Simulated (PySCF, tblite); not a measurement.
# C₁₉H₁₆ClOP: NMR shifts

Aim: compute the NMR shifts of C₁₉H₁₆ClOP (`O=P(Cc1ccc(Cl)cc1)(c1ccccc1)c1ccccc1`).

Computed with tblite 0.8.0 and PySCF 2.14.0 and routines of our own; the level stands in each step. Atoms count from 0.

**Experimental background.**

From supporting information or article, doi 10.1039/d2ra02812c, for a solution: ³¹P shift of P1 in CDCl3 against 85 % H3PO4 29.5 ppm.

The results are compared with them further down.

### 1 The system as given

38 atoms, charge 0, multiplicity 1; geometry from: force field, distance geometry or constructed start.

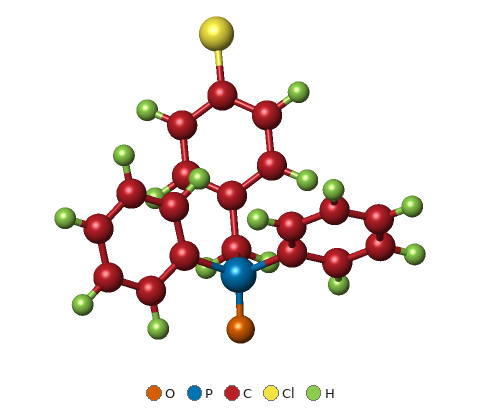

The starting geometry (oxygen orange, phosphorus blue, carbon red, chlorine yellow, hydrogen green).

### 2 Relaxing the molecule with GFN2-xTB

Job settings and geometry (Å):

```
{"job": {"kind": "relax", "xc": "GFN2-xTB", "basis": "xTB"}, "charge": 0, "multiplicity": 1}
O     -1.720600    -0.178000     2.645300
P     -0.944700    -0.078000     1.342700
C      0.837100    -0.049500     1.832300
C      1.885200    -0.010800     0.746400
C      2.578800    -1.186500     0.412500
C      3.537400    -1.169400    -0.606900
C      3.815600     0.020000    -1.281100
Cl     4.997600     0.041000    -2.528800
C      3.142400     1.187000    -0.943900
C      2.176200     1.172400     0.072100
C     -1.307100     1.449900     0.490000
C     -1.830700     1.496700    -0.806300
C     -2.091900     2.724000    -1.421800
C     -1.844800     3.916200    -0.753700
C     -1.360300     3.893500     0.551600
C     -1.099000     2.665400     1.176100
C     -1.181300    -1.515700     0.304500
C     -0.550400    -1.666200    -0.940800
C     -0.754100    -2.802900    -1.714600
C     -1.592200    -3.816000    -1.259800
C     -2.235900    -3.684100    -0.030400
C     -2.028700    -2.545100     0.744300
H      0.996900    -0.924400     2.471000
H      0.978800     0.810600     2.491200
H      2.372200    -2.120500     0.923000
H      4.061600    -2.084600    -0.859800
H      3.356700     2.119900    -1.466200
H      1.668700     2.101800     0.321600
H     -2.058500     0.587500    -1.352100
H     -2.492100     2.744400    -2.432500
H     -2.054400     4.868400    -1.234500
H     -1.193900     4.818600     1.091300
H     -0.742300     2.656100     2.196900
H      0.107900    -0.884500    -1.318000
H     -0.254900    -2.901300    -2.682200
H     -1.754600    -4.703200    -1.870600
H     -2.894200    -4.474500     0.321200
H     -2.532500    -2.453700     1.702900
```

Started as:

```sh
$ OMP_NUM_THREADS=4 python large_run.py task.json out
```

The driver reads the jobs from task.json and runs them one after another.

Log:

```text
step      E/eV     max force
  0   -1632.74918    3.781
  1   -1632.90140    2.407
  2   -1632.96003    0.303
  3   -1632.97470    0.212
  4   -1632.98383    0.144
  5   -1632.98729    0.142
  6   -1632.99206    0.120
  7   -1632.99482    0.111
  8   -1632.99840    0.102
  9   -1633.00233    0.123
 10   -1633.00629    0.132
 11   -1633.00922    0.144
 12   -1633.01149    0.131
 13   -1633.01342    0.071
 14   -1633.01422    0.056
 15   -1633.01531    0.064
 16   -1633.01569    0.057
 17   -1633.01665    0.113
 18   -1633.01733    0.091
 19   -1633.01789    0.059
 20   -1633.01851    0.051
 21   -1633.01911    0.076
 22   -1633.01967    0.057
 23   -1633.02026    0.060
 24   -1633.02104    0.052
 25   -1633.02201    0.072
 26   -1633.02290    0.069
 27   -1633.02350    0.040
 28   -1633.02393    0.043
 29   -1633.02440    0.061
 30   -1633.02499    0.056
 31   -1633.02555    0.052
 32   -1633.02597    0.036
 33   -1633.02629    0.062
 34   -1633.02665    0.071
 35   -1633.02711    0.057
 36   -1633.02759    0.056
 37   -1633.02798    0.043
 38   -1633.02829    0.045
 39   -1633.02864    0.059
 40   -1633.02914    0.069
 41   -1633.02974    0.059
 42   -1633.03031    0.042
 43   -1633.03083    0.043
 44   -1633.03142    0.075
 45   -1633.03216    0.099
 46   -1633.03299    0.093
 47   -1633.03374    0.059
 48   -1633.03437    0.043
 49   -1633.03497    0.051
 50   -1633.03558    0.056
 51   -1633.03612    0.045
 52   -1633.03655    0.033
 53   -1633.03699    0.036
 54   -1633.03748    0.048
 55   -1633.03797    0.042
 56   -1633.03839    0.035
 57   -1633.03877    0.037
 58   -1633.03918    0.038
 59   -1633.03958    0.035
 60   -1633.03987    0.032
 61   -1633.04008    0.024
 62   -1633.04027    0.029
 63   -1633.04047    0.027
 64   -1633.04067    0.033
 65   -1633.04082    0.031
 66   -1633.04092    0.023
 67   -1633.04101    0.018
```

Step by step:

| step | energy from step 0 (eV) | largest force (eV/Å) |
| --- | --- | --- |
| 0 | 0.0000 | 3.7811 |
| 1 | -0.1522 | 2.4063 |
| 2 | -0.2108 | 0.3035 |
| 3 | -0.2255 | 0.2123 |
| 4 | -0.2346 | 0.1433 |
| 5 | -0.2381 | 0.1412 |
| 6 | -0.2429 | 0.1206 |
| 7 | -0.2456 | 0.1106 |
| 8 | -0.2492 | 0.1018 |
| 13 | -0.2642 | 0.0710 |
| 18 | -0.2681 | 0.0901 |
| 23 | -0.2711 | 0.0607 |
| 28 | -0.2748 | 0.0435 |
| 33 | -0.2771 | 0.0618 |
| 38 | -0.2791 | 0.0450 |
| 43 | -0.2816 | 0.0423 |
| 48 | -0.2852 | 0.0435 |
| 53 | -0.2878 | 0.0363 |
| 58 | -0.2900 | 0.0377 |
| 63 | -0.2913 | 0.0265 |
| 64 | -0.2915 | 0.0323 |
| 65 | -0.2916 | 0.0307 |
| 66 | -0.2917 | 0.0230 |
| 67 | -0.2918 | 0.0185 |

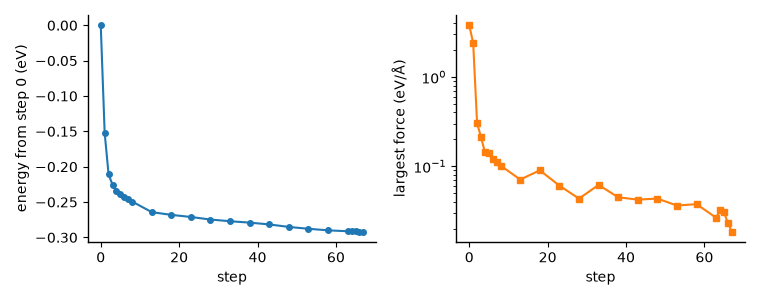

Energy and force, step by step.

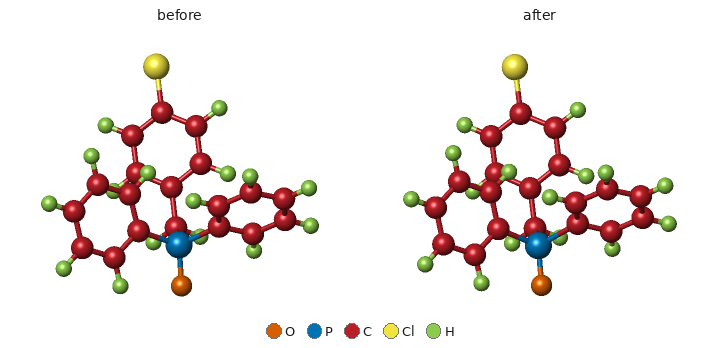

The geometry before (left) and after (right).

Distances of close pairs at the start and the end, largest changes first:

| bond | before (Å) | after (Å) | change (Å) |
| --- | --- | --- | --- |
| O0–P1 | 1.519 | 1.468 | -0.051 |
| P1–C10 | 1.787 | 1.826 | +0.039 |
| P1–C16 | 1.789 | 1.816 | +0.027 |
| C2–C3 | 1.510 | 1.487 | -0.022 |
| C10–C15 | 1.411 | 1.389 | -0.022 |
| C14–C15 | 1.402 | 1.382 | -0.020 |
| C8–C9 | 1.402 | 1.382 | -0.020 |
| C4–C5 | 1.399 | 1.383 | -0.017 |

The end geometry stands in the next job.

### 3 Optimising the geometry at PBE0-D3(BJ)/def2-SVP

Job settings and geometry (Å):

```
{"job": {"xc": "PBE0", "basis": "def2-SVP", "d3": "d3bj", "grid": 1, "kind": "geom"}, "charge": 0, "multiplicity": 1}
O     -1.776616    -0.149450     2.648263
P     -0.922793    -0.073881     1.455914
C      0.868068    -0.056483     1.947777
C      1.835226    -0.037783     0.818098
C      2.475308    -1.203492     0.409118
C      3.341042    -1.198338    -0.669227
C      3.570402    -0.014404    -1.351066
Cl     4.649116     0.000451    -2.703080
C      2.948472     1.159646    -0.956868
C      2.088668     1.142094     0.125445
C     -1.222381     1.441991     0.482794
C     -1.701857     1.438991    -0.817583
C     -1.986843     2.637941    -1.449482
C     -1.800815     3.838177    -0.785102
C     -1.339400     3.842353     0.522008
C     -1.056529     2.646477     1.155002
C     -1.111732    -1.481842     0.323882
C     -0.424482    -1.589602    -0.879749
C     -0.613088    -2.704683    -1.675652
C     -1.485509    -3.706792    -1.279551
C     -2.175238    -3.596223    -0.083337
C     -1.985830    -2.484793     0.718601
H      0.980417    -0.951028     2.568029
H      0.974750     0.820088     2.594198
H      2.289331    -2.128673     0.935422
H      3.834743    -2.105570    -0.979491
H      3.137708     2.077493    -1.490568
H      1.603018     2.057154     0.432391
H     -1.860715     0.503798    -1.334057
H     -2.360590     2.634076    -2.463029
H     -2.024503     4.770885    -1.281750
H     -1.206491     4.777512     1.046112
H     -0.719440     2.633792     2.182866
H      0.251188    -0.807483    -1.192480
H     -0.080206    -2.790062    -2.611328
H     -1.628392    -4.573837    -1.907748
H     -2.860776    -4.373181     0.221355
H     -2.509430    -2.370925     1.656922
```

Log:

```text
step   0  E = -1608.45857475  max force = 0.032323
step   1  E = -1608.46335068  max force = 0.007291
step   2  E = -1608.46353923  max force = 0.003858
step   3  E = -1608.46369425  max force = 0.001691
step   4  E = -1608.46375473  max force = 0.001071
step   5  E = -1608.46379462  max force = 0.001146
step   6  E = -1608.46384305  max force = 0.000558
step   7  E = -1608.46392547  max force = 0.000981
step   8  E = -1608.46399042  max force = 0.001513
step   9  E = -1608.46387825  max force = 0.001801
step  10  E = -1608.46410964  max force = 0.001146
step  11  E = -1608.46426187  max force = 0.001497
step  12  E = -1608.46441925  max force = 0.001860
step  13  E = -1608.46448391  max force = 0.001326
step  14  E = -1608.46455472  max force = 0.001327
step  15  E = -1608.46458456  max force = 0.000884
step  16  E = -1608.46456434  max force = 0.001004
step  17  E = -1608.46456220  max force = 0.000335
step  18  E = -1608.46456992  max force = 0.000273
step  19  E = -1608.46455698  max force = 0.000246
step  20  E = -1608.46455968  max force = 0.000186
step  21  E = -1608.46455713  max force = 0.000123
step  22  E = -1608.46456994  max force = 0.000160
optimisation converged
```

Wall time 15 min (4 threads of Arm Neoverse V1, shared host); peak memory 3.3 GiB.

The steps of the relaxation: (the energy doesn't fall at every step)

| step | energy from step 0 (eV) | largest force component (eV/Å) |
| --- | --- | --- |
| 0 | 0.0000 | 1.6621 |
| 1 | -0.1300 | 0.3749 |
| 2 | -0.1351 | 0.1984 |
| 3 | -0.1393 | 0.0870 |
| 4 | -0.1410 | 0.0551 |
| 5 | -0.1420 | 0.0589 |
| 6 | -0.1434 | 0.0287 |
| 7 | -0.1456 | 0.0504 |
| 8 | -0.1474 | 0.0778 |
| 9 | -0.1443 | 0.0926 |
| 10 | -0.1506 | 0.0589 |
| 11 | -0.1548 | 0.0770 |
| 12 | -0.1590 | 0.0956 |
| 13 | -0.1608 | 0.0682 |
| 14 | -0.1627 | 0.0682 |
| 15 | -0.1635 | 0.0455 |
| 16 | -0.1630 | 0.0516 |
| 17 | -0.1629 | 0.0172 |
| 18 | -0.1631 | 0.0140 |
| 19 | -0.1628 | 0.0126 |
| 20 | -0.1629 | 0.0096 |
| 21 | -0.1628 | 0.0063 |
| 22 | -0.1631 | 0.0082 |

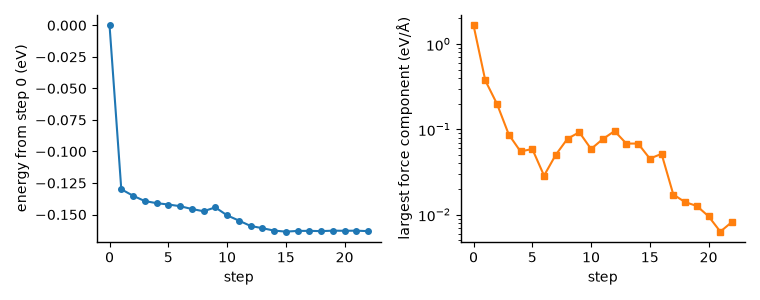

Energy and force, step by step.

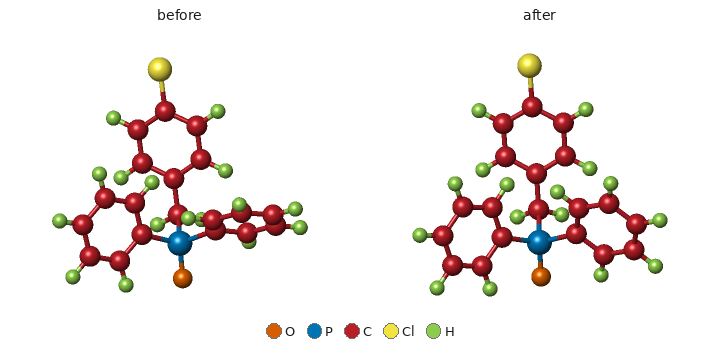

The geometry before (left) and after (right).

Distances of close pairs at the start and the end, largest changes first:

| bond | before (Å) | after (Å) | change (Å) |
| --- | --- | --- | --- |
| O0–P1 | 1.468 | 1.502 | +0.034 |
| C10–C11 | 1.386 | 1.400 | +0.014 |
| C21–H37 | 1.081 | 1.093 | +0.013 |
| C8–H26 | 1.078 | 1.091 | +0.013 |
| C5–H25 | 1.078 | 1.091 | +0.013 |
| C13–H30 | 1.080 | 1.093 | +0.013 |
| C20–H36 | 1.080 | 1.093 | +0.013 |
| C19–H35 | 1.080 | 1.093 | +0.013 |

The next job starts from the end point, and lists it.

| at the end point | value |
| --- | --- |
| point group (found at 0.08 Å tolerance) | C1 |
| rotational constants (GHz, main isotopes) | 0.286, 0.195, 0.144 |
| dipole moment (D) | 2.39 |

### 4 NMR shifts: GIAO PBE0/pcSseg-2

Job settings and geometry (Å):

```
{"job": {"kind": "nmr", "xc": "PBE0", "basis": "pcSseg-2", "pop": true}, "charge": 0, "multiplicity": 1}
O     -0.229616     0.083128     1.593606
P      0.476714     0.211589     0.274191
C      2.301303     0.288965     0.535016
C      3.186297     0.402702    -0.664583
C      3.792073    -0.730833    -1.221307
C      4.579336    -0.643466    -2.365511
C      4.768808     0.598611    -2.969664
Cl     5.740100     0.720405    -4.398709
C      4.190900     1.745819    -2.427830
C      3.409070     1.640817    -1.281578
C      0.025079     1.750944    -0.584796
C      0.241549     2.016511    -1.941911
C     -0.115182     3.252881    -2.475529
C     -0.692117     4.227376    -1.661109
C     -0.922463     3.962075    -0.311881
C     -0.569351     2.726079     0.225502
C      0.129616    -1.193457    -0.824146
C      0.700990    -1.405846    -2.086498
C      0.350716    -2.532236    -2.827349
C     -0.567685    -3.449968    -2.317764
C     -1.136561    -3.243113    -1.062084
C     -0.789224    -2.119512    -0.315472
H      2.519716    -0.615233     1.123941
H      2.417912     1.151041     1.210971
H      3.636950    -1.706774    -0.754590
H      5.047325    -1.531686    -2.792805
H      4.357958     2.713354    -2.903796
H      2.957332     2.542296    -0.861174
H      0.684220     1.262815    -2.593735
H      0.055725     3.454734    -3.535536
H     -0.971102     5.195778    -2.083562
H     -1.386957     4.718984     0.324623
H     -0.758287     2.486570     1.275324
H      1.433115    -0.708789    -2.495867
H      0.801188    -2.694111    -3.809441
H     -0.839664    -4.331521    -2.903397
H     -1.855259    -3.961116    -0.659936
H     -1.216655    -1.934311     0.673534
```

Level: GIAO PBE0/pcSseg-2 NMR shielding, non-relativistic, gas phase.

Log:

```text
nearly dependent basis: matrix products in double precision
start: PBE on a coarse grid of 32897 points
cycle   1  E = -1609.0613234961  dE =  3.236e+00  |g| = 1.295e+00  |ddm| = 5.598e+00
cycle   2  E = -1606.3995356554  dE =  2.662e+00  |g| = 3.371e+00  |ddm| = 1.534e+01
cycle   3  E = -1609.2080803373  dE = -2.809e+00  |g| = 9.277e-01  |ddm| = 1.492e+01
cycle   4  E = -1609.4156419790  dE = -2.076e-01  |g| = 2.267e-01  |ddm| = 1.873e+00
cycle   5  E = -1609.4096771069  dE =  5.965e-03  |g| = 2.603e-01  |ddm| = 6.628e-01
cycle   6  E = -1609.4283439205  dE = -1.867e-02  |g| = 6.151e-02  |ddm| = 3.510e-01
cycle   7  E = -1609.4291676172  dE = -8.237e-04  |g| = 2.583e-02  |ddm| = 1.382e-01
cycle   8  E = -1609.4293031320  dE = -1.355e-04  |g| = 1.290e-02  |ddm| = 5.157e-02
cycle   9  E = -1609.4293436991  dE = -4.057e-05  |g| = 4.129e-03  |ddm| = 1.778e-02
final grid: 297024 points
cycle  10  E = -1609.5690653640  dE = -1.463e-02  |g| = 7.326e-02  |ddm| = 1.190e+00
cycle  11  E = -1609.5668812003  dE =  2.184e-03  |g| = 1.282e-01  |ddm| = 4.112e-01
cycle  12  E = -1609.5702069820  dE = -3.326e-03  |g| = 1.883e-02  |ddm| = 2.978e-01
cycle  13  E = -1609.5702679888  dE = -6.101e-05  |g| = 7.425e-03  |ddm| = 3.900e-02
cycle  14  E = -1609.5702805696  dE = -1.258e-05  |g| = 2.543e-03  |ddm| = 1.414e-02
cycle  15  E = -1609.5702821749  dE = -1.605e-06  |g| = 9.241e-04  |ddm| = 5.164e-03
cycle  16  E = -1609.5702823938  dE = -2.189e-07  |g| = 1.944e-04  |ddm| = 1.401e-03
cycle  17  E = -1609.5702824020  dE = -8.182e-09  |g| = 6.994e-05  |ddm| = 3.400e-04
converged SCF energy = -1609.5702824020

GIAO shielding tensors (ppm)
atom      isotropic    diamagn.    paramagn.     s11        s22        s33       span
  0 O      247.786     404.236    -156.450    136.924    292.011    314.423    177.499
  1 P      299.369     975.576    -676.208    220.333    221.940    455.833    235.500
  2 C      136.660     253.666    -117.006    116.788    133.116    160.077     43.289
  3 C       43.153     257.071    -213.918    -60.082     14.645    174.894    234.976
  4 C       41.206     264.992    -223.785    -66.618     32.324    157.913    224.531
  5 C       46.103     253.287    -207.184    -54.774     39.006    154.078    208.853
  6 C       34.976     250.147    -215.171    -65.366     47.564    122.729    188.095
  7 Cl     703.557    1136.731    -433.174    525.532    579.424   1005.716    480.184
  8 C       46.015     252.509    -206.494    -54.903     38.775    154.174    209.077
  9 C       41.755     263.273    -221.518    -64.507     27.015    162.755    227.262
 10 C       40.417     265.472    -225.055    -52.757     10.358    163.649    216.406
 11 C       41.814     259.900    -218.086    -68.837     18.964    175.315    244.152
 12 C       48.805     255.879    -207.073    -63.988     35.365    175.039    239.026
 13 C       43.174     254.030    -210.856    -71.854     26.746    174.630    246.483
 14 C       45.772     255.504    -209.731    -68.374     30.898    174.793    243.167
 15 C       40.023     259.617    -219.593    -77.930     15.305    182.696    260.627
 16 C       40.676     265.669    -224.994    -51.990     12.933    161.084    213.075
 17 C       41.878     259.706    -217.828    -65.822     20.314    171.143    236.965
 18 C       48.694     257.458    -208.764    -64.893     36.015    174.961    239.854
 19 C       43.053     254.757    -211.704    -72.641     27.208    174.592    247.233
 20 C       45.959     256.066    -210.107    -68.229     31.149    174.959    243.188
 21 C       38.793     260.333    -221.540    -79.697     13.231    182.845    262.542
 22 H       27.966      35.847      -7.881     24.315     28.310     31.272      6.957
 23 H       27.945      35.710      -7.765     25.207     26.984     31.644      6.437
 24 H       24.111      36.768     -12.657     20.814     22.397     29.123      8.310
 25 H       23.729      28.390      -4.660     19.754     23.052     28.382      8.628
 26 H       23.859      28.126      -4.267     19.637     22.709     29.233      9.596
 27 H       24.666      36.305     -11.639     21.025     22.969     30.003      8.978
 28 H       23.926      40.579     -16.653     20.763     21.611     29.404      8.642
 29 H       23.811      31.054      -7.243     19.987     23.238     28.208      8.221
 30 H       23.517      26.168      -2.651     19.973     23.882     26.694      6.722
 31 H       23.393      30.184      -6.791     19.557     23.697     26.926      7.369
 32 H       22.284      38.001     -15.716     16.977     20.306     29.571     12.594
 33 H       24.381      40.912     -16.530     19.225     24.238     29.681     10.456
 34 H       23.840      31.692      -7.851     19.751     22.996     28.774      9.023
 35 H       23.538      27.431      -3.893     19.894     23.849     26.872      6.978
 36 H       23.466      31.583      -8.117     19.564     23.819     27.016      7.452
 37 H       22.314      38.853     -16.539     16.939     20.082     29.920     12.982
```

Wall time 3 min (4 threads of Arm Neoverse V1, shared host); peak memory 4.5 GiB.

The references, computed at this level on geometries of the same kind, shield at (ppm): ¹H TMS 31.25, ¹³C TMS 184.1, ¹⁷O H2O 328.2, ³¹P H3PO4 296.6, ³⁵Cl HCl 941. Their shielding less the atom's gives the shift. The references are single molecules in the gas phase, so shifts against H2O, NH3, PH3, H3PO4 or CFCl3 are not on the usual liquid scales and can be off by tens of ppm. Atoms listed in one row are averaged.

| atoms | environment | σ (ppm) | δ (ppm) | measured |
| --- | --- | --- | --- | --- |
| C6 | aromatic carbon bearing chlorine | 35.0 | 149.2 | – |
| C10, C16 | substituted aromatic carbon | 40.5 | 143.6 | – |
| C11, C15, C17, C21 | aromatic CH | 40.6 | 143.5 | – |
| C4, C9 | aromatic CH | 41.5 | 142.6 | – |
| C13, C19 | aromatic CH | 43.1 | 141.0 | – |
| C3 | substituted aromatic carbon | 43.2 | 141.0 | – |
| C5, C8 | aromatic CH | 46.1 | 138.1 | – |
| C12, C14, C18, C20 | aromatic CH | 47.3 | 136.8 | – |
| C2 | sp3 CH2 bonded to P, on an aromatic ring | 136.7 | 47.5 | – |
| H28, H32, H33, H37 | hydrogen on an aromatic CH | 23.23 | 8.02 | – |
| H30, H35 | hydrogen on an aromatic CH | 23.53 | 7.72 | – |
| H29, H31, H34, H36 | hydrogen on an aromatic CH | 23.63 | 7.62 | – |
| H25, H26 | hydrogen on an aromatic CH | 23.79 | 7.45 | – |
| H24, H27 | hydrogen on an aromatic CH | 24.39 | 6.86 | – |
| H22, H23 | hydrogen on an sp3 CH2 bonded to P, on an aromatic ring | 27.96 | 3.29 | – |
| O0 | P=O oxygen | 247.8 | 80.4 | – |
| P1 | phosphorus bonded to 3 C, O | 299.4 | -2.8 | 29.5 |
| Cl7 | chlorine bonded to C | 704 | 237 | – |

Sources of the measured values: solution, CDCl3; supporting information or article, doi 10.1039/d2ra02812c, against 85 % H3PO4.

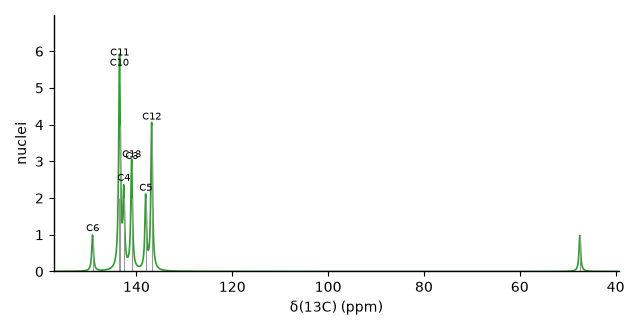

¹³C lines at the computed shifts, without couplings. Lines are broadened to a width of 0.41 ppm (Lorentzian).

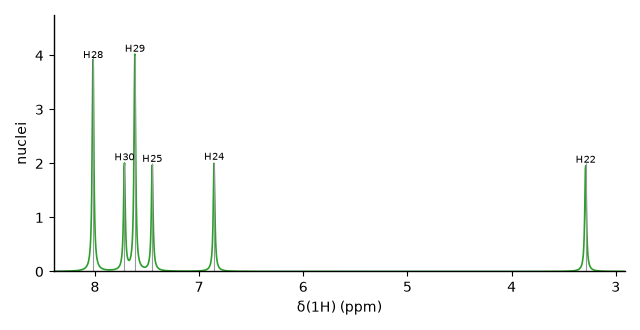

¹H lines at the computed shifts, without couplings. Lines are broadened to a width of 0.02 ppm (Lorentzian).

Charges from the same density, by scheme (e):

| atoms | Mulliken | IAO | Hirshfeld | ESP fit |
| --- | --- | --- | --- | --- |
| O0 | -0.64 | -0.95 | -0.39 | -0.62 |
| P1 | 0.69 | 1.54 | 0.42 | 0.66 |
| C2 | -0.10 | -0.52 | -0.12 | -0.54 |
| C3 | 0.24 | 0.00 | 0.00 | 0.34 |
| C4, C9 | -0.23 | -0.15 | -0.04 | -0.33 |
| C5, C8 | 0.00 | -0.16 | -0.06 | 0.03 |
| C6 | 0.11 | -0.01 | 0.01 | -0.11 |
| Cl7 | -0.13 | -0.03 | -0.03 | -0.08 |
| C10, C16 | -0.04 | -0.28 | -0.06 | -0.02 |
| C11, C15, C17, C21 | -0.02 | -0.13 | -0.04 | -0.11 |
| C12, C14, C18, C20 | -0.04 | -0.15 | -0.05 | -0.16 |
| C13, C19 | -0.01 | -0.14 | -0.04 | -0.08 |

ESP fit charges:

O0 -0.62; P1 0.66; C2 -0.54; C3 0.34; C4 -0.33; C5 0.02; C6 -0.11; Cl7 -0.08; C8 0.05; C9 -0.33; C10 -0.09; C11 -0.07; C12 -0.16; C13 -0.06; C14 -0.19; C15 -0.04; C16 0.05; C17 -0.18; C18 -0.15; C19 -0.09; C20 -0.13; C21 -0.14; H22 0.19; H23 0.19; H24 0.17; H25 0.11; H26 0.10; H27 0.17; H28 0.09; H29 0.13; H30 0.12; H31 0.14; H32 0.13; H33 0.16; H34 0.13; H35 0.12; H36 0.13; H37 0.15

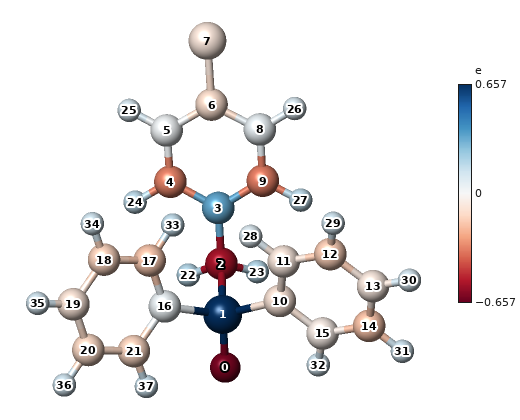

ESP fit charges, as colours on the atoms.

Mayer bond orders: O0–P1 1.76, P1–C2 0.87, C2–C3 0.96, C3–C4 1.32, C4–C5 1.44, C5–C6 1.37, C6–Cl7 1.00, C6–C8 1.36, C8–C9 1.45, P1–C10 0.94, C10–C11 1.16, C11–C12 1.45, C12–C13 1.42, C13–C14 1.39, C14–C15 1.43, P1–C16 0.95, C16–C17 1.17, C17–C18 1.44.

Ring of atoms C3, C4, C5, C6, C8, C9: NICS(0) -8.6, NICS(1) -9.3, NICS(1)zz -26.5 ppm (means of both faces).

Ring of atoms C10, C11, C12, C13, C14, C15: NICS(0) -8.2, NICS(1) -10.1, NICS(1)zz -28.4 ppm (means of both faces).

(Continued in part 2 of 2.)
